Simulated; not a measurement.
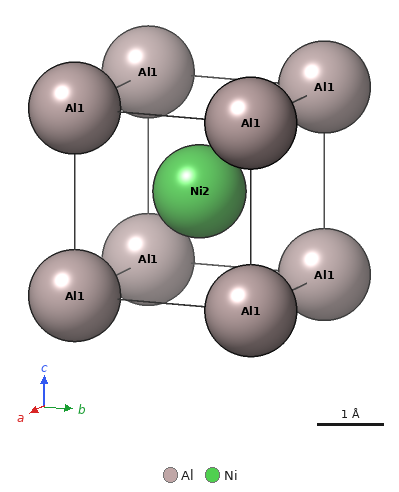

Fig. 1: The input geometry (spheres-only view of the cell of the calculation, seen slightly off an axis; atoms are numbered from 1 in the order of the input).

# Single-point calculation of AlNi

AlNi (P4/mmm, 2 atoms in the cell), computed with DFT, r2SCAN, plane waves, PAW, no spin polarisation.

The structure derives from a Materials Project entry. Figures and captions count atoms from 1; the log counts them from 0 in places.

### Input file
```yaml
crystal:
  lattice:
    - [2.0620522659, -2.061827695, 0.0]
    - [2.0620522659, 2.061827695, 0.0]
    - [0.0, 0.0, 2.9263064435]
  atoms:
    - { symbol: Al, position: [0.0, 0.0, 0.0] }
    - { symbol: Ni, position: [0.5, 0.5, 0.5] }
kpoints:
  mp_grid: { grid: [16, 16, 14] }
hamiltonian:
  xc: r2scan
scf:
  occupations: { method: gaussian, width: 0.1 }
output:
  forces: true
  eigenvalues: true
  stress: true
accuracy: medium
```

Run on 1 thread of Intel Xeon (Sapphire Rapids), 32 GiB of memory available, shared host.

Launch command:
```bash
dft run input.yaml --threads 1 --pin off --max-ram 2560MiB --backend cpu --events-out ev --progress --plain --runs-dir out
```

### Log
```
Engine: dft, x86_64-unknown-linux-gnu
Pseudopotentials: kind: paw
Pseudopotential: Al, paw, valence charge 3, recommended cutoff 500 eV (meta_gga), Al.paw
Pseudopotential: Ni, paw, valence charge 18, recommended cutoff 500 eV (meta_gga), Ni.paw
Functional definition: r2SCAN
  parameter k0 = 0.174
  parameter k1 = 0.065
  parameter a1 = 4.9479
  exchange = r2scan_x(k0 = k0, k1 = k1, a1 = a1)
  correlation = r2scan_c
Crystal: 2 atoms, lattice volume = 24.883 Å³
Basis set: ecut = 500 eV, 619 PW (Γ), exchange–correlation on 96×96×96 points (64 copies of the dense FFT grid, shifted against one another)
Bands: 15, of which v1, the nominal top of the filled ones, is band 11 counted from 1 (10 counted from 0)
Symmetry: 8 space group operations
Space group: Cmmm (ITA 65), of the structure as read, at distance tolerance 2.9e-5 Å
k-points: 584 of 3584
Non-local potential: Al, projectors of the file, l = 0: 2, l = 1: 2, l = 2: 1
Non-local potential: Ni, projectors of the file, l = 0: 3, l = 1: 2, l = 2: 3, l = 3: 1
PAW form: soft (Blöchl's): semilocal exchange-correlation on the pseudo side does not see the compensation charge
PAW frozen core: Al, regenerated for the run's functional (the file was generated under x = pbe(κ = 0.804, μ = 0.2195149727645171), c = pbe(β = 0.06672455060314922))
PAW frozen core: Ni, regenerated for the run's functional (the file was generated under x = pbe(κ = 0.804, μ = 0.2195149727645171), c = pbe(β = 0.06672455060314922))
PAW one-centre angular grid: Al, 302 points (default); XC on 160 Gauss nodes
PAW one-centre angular grid: Ni, 590 points (default); XC on 160 Gauss nodes
Initial density: superposition of atomic densities (neutral atoms: chi_scale 0, normalization atom), corrected by the library's trained network
Initial wavefunctions: pseudopotential atomic-orbital guess
Functional: x = r2scan, c = r2scan; τ floored in thin density (d = 2e-4 eV/Å³)
SCF iter   1: F=—  HF=-6386.967667 eV  |F-HF|=—  |Δ(HF+E_count)|=         —  Δρ=2.84e-2  dr2=1.55e-1  dr2_τ=5.35e-2  ethr=1.77e-3  ⟨swp⟩=4.8  Hψ=40117  notcnv=0
preconditioner: auto → none  [metal: Δε(μ)=0.030 eV  Ē_g=9.993 eV  σ=0.100 eV  W_gap=0.17  n_scr=6 (ndim 8)  ℏωp=26.8 eV  f_vac=0.000  D(μ)=0.68/eV (n_scr^D=6)  sad-step TF]
SCF iter   2: F=—  HF=-6387.028607 eV  |F-HF|=—  |Δ(HF+E_count)|=   6.09e-2  Δρ=2.25e-2  dr2=6.52e-2  dr2_τ=8.87e-4  ethr=7.40e-4  ⟨swp⟩=3.5  Hψ=21629  notcnv=0  defer=208
SCF iter   3: F=—  HF=-6387.014796 eV  |F-HF|=—  |Δ(HF+E_count)|=   1.38e-2  Δρ=5.43e-3  dr2=6.12e-3  dr2_τ=1.58e-5  ethr=3.11e-4  ⟨swp⟩=2.2  Hψ=14078  notcnv=0  defer=208
SCF iter   4: F=—  HF=-6387.013735 eV  |F-HF|=—  |Δ(HF+E_count)|=   1.06e-3  Δρ=1.27e-3  dr2=1.91e-4  dr2_τ=3.69e-6  ethr=2.92e-5  ⟨swp⟩=1.3  Hψ=11044  notcnv=0  defer=208
SCF iter   5: F=—  HF=-6387.013790 eV  |F-HF|=—  |Δ(HF+E_count)|=   5.49e-5  Δρ=1.16e-3  dr2=2.22e-4  dr2_τ=1.00e-6  ethr=9.10e-7  ⟨swp⟩=2.2  Hψ=12994  notcnv=0  defer=206
SCF iter   6: F=—  HF=-6387.013777 eV  |F-HF|=—  |Δ(HF+E_count)|=   1.21e-5  Δρ=2.90e-4  dr2=1.13e-5  dr2_τ=6.58e-8  ethr=9.10e-7  ⟨swp⟩=2.1  Hψ=11020  notcnv=0  defer=206
SCF iter   7: F=—  HF=-6387.013773 eV  |F-HF|=—  |Δ(HF+E_count)|=   4.53e-6  Δρ=8.20e-5  dr2=8.44e-7  dr2_τ=1.18e-8  ethr=5.38e-8  ⟨swp⟩=1.5  Hψ=9909  notcnv=0  defer=206
SCF iter   8: F=-6387.013773 eV  HF=-6387.013773 eV  |F-HF|=1.24e-8  |Δ(HF+E_count)|=   7.94e-9  Δρ=1.41e-5  dr2=2.56e-8  dr2_τ=5.59e-10  ethr=4.76e-10  ⟨swp⟩=5.1  Hψ=37605  notcnv=0
SCF 1 converged in 8 iterations: F = -6387.013773 eV  dr2 = 2.56e-8
  greatest PAW one-centre occupation: 1.001 electrons in one spin orbital (limit 2), on the Ni atom at site 1 (counted from 0), in its partial waves of l = 1
SCF converged after 8 iterations
Free energy (F): -6387.013773 eV
Harris-Foulkes:  -6387.013773 eV  (|F-HF|=1.24e-8)
Internal energy: -6387.010037 eV  (E = F + TS)
E sigma→0 (E₀):  -6387.011905 eV
Entropy (-TS):   -0.003736 eV (-1.868 meV/atom)
Fermi energy:    13.167572 eV
--- Per-component energies (eV) ---
  E_band       = -372.723507
  E_kinetic    = 309.500873
  E_local      = -4511.161784  (includes V_loc(G=0)·N_el)
  E_nonlocal   = 652.524989
  E_hartree    = 1943.756423
  E_xc         = -116.311221
  E_vxc        = -149.809009  (∫ρ·V_xc dr)
  E_paw        = -2121.297230  (= ΣΔE_a)
  E_vpaw       = -571.599391  (= ΣTr[D̂ρ^β])
  E_aug_tail   = 0.000236  (compensation charges beyond the density's cutoff)
  E_vtau       = 10.320712  (kinetic-family band-sum trace: ∫τ·v_τ [+ j·A + Jᵃ·Aᵃ] dr)
  E_ewald      = -2543.662145
  E_core_change = -0.360177  (= ΣΔE_core)
  E_smearing   = -0.003736  (= −TS)
  E_closure    = -0.000000  (closes the sum)
  Σ components = -6387.013773   (vs F -6387.013773, Δ=0.00e0)
--- Forces (eV/Å), atoms counted from 1 ---
  atom   1  Al    -0.00000000     0.00000000     0.00000000
  atom   2  Ni     0.00000000     0.00000000    -0.00000000
  max |Σ_I F_I| component: 4.99e-29 eV/Å
--- Stress (GPa, compression-positive) ---
       -9.114691      -0.000000      -0.000000
       -0.000000      -9.090360       0.000000
       -0.000000       0.000000      -9.071774
  P = ⅓ Tr σ = -9.0923 GPa (-90.923 kbar)
--- Band table (eV; the first three rows and the last of 584) ---
  k-point 0: bands = ["-93.6743", "-52.5992", "-52.5991", "-52.5968", "1.7271", "10.0218", "10.0243", "11.6719", "11.6722", "11.6779", "18.7803", "18.9102", "18.9110", "21.4209", "21.4528"]
  k-point 1: bands = ["-93.6742", "-52.5991", "-52.5991", "-52.5978", "1.8230", "10.0103", "10.0466", "11.6321", "11.6323", "11.6820", "17.7598", "19.0361", "19.0369", "21.4629", "22.3606"]
  k-point 2: bands = ["-93.6741", "-52.6006", "-52.5989", "-52.5989", "2.1095", "9.9495", "10.1098", "11.5244", "11.5247", "11.6935", "16.1149", "19.4024", "19.4031", "21.4927", "23.7127"]
  k-point 583: bands = ["-93.6706", "-52.6164", "-52.6164", "-52.6131", "9.0792", "9.0816", "9.0819", "12.2395", "12.2474", "15.2125", "15.2173", "15.2188", "17.2520", "17.6381", "17.6394"]
```

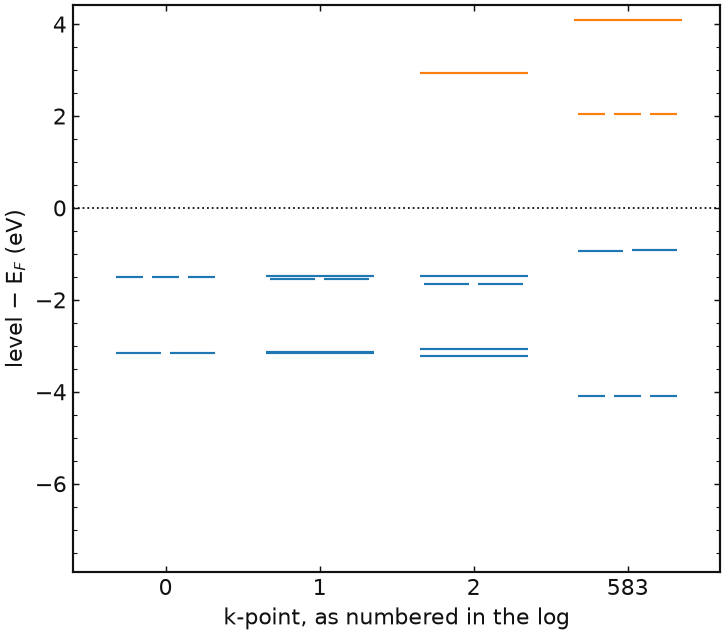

Fig. 2: Kohn–Sham levels near the Fermi level (dotted) at the few k-points that the log prints; levels within 0.02 eV of each other stand side by side. The system is metallic on the full mesh.

### Results in brief

- outcome: converged
- space group (tolerance 0.01 Å): P4/mmm (123)
- electrons treated: 21
- free energy: −6387.0138 eV
- Fermi energy: 13.168 eV
- gap on the k-point mesh: none (metallic)
- pressure: −9.09 GPa
- largest force (length of the vector): under 0.001 eV/Å
- wall time: 19 s
- peak memory: 0.62 GiB

Settings chosen away from the usual ones: accuracy set to medium; basis.ecutwfc removed. The run has no spin polarisation, so a magnetic state may lie lower. The cell is under a tension of 9.1 GPa at this level, so it is not at its equilibrium volume.
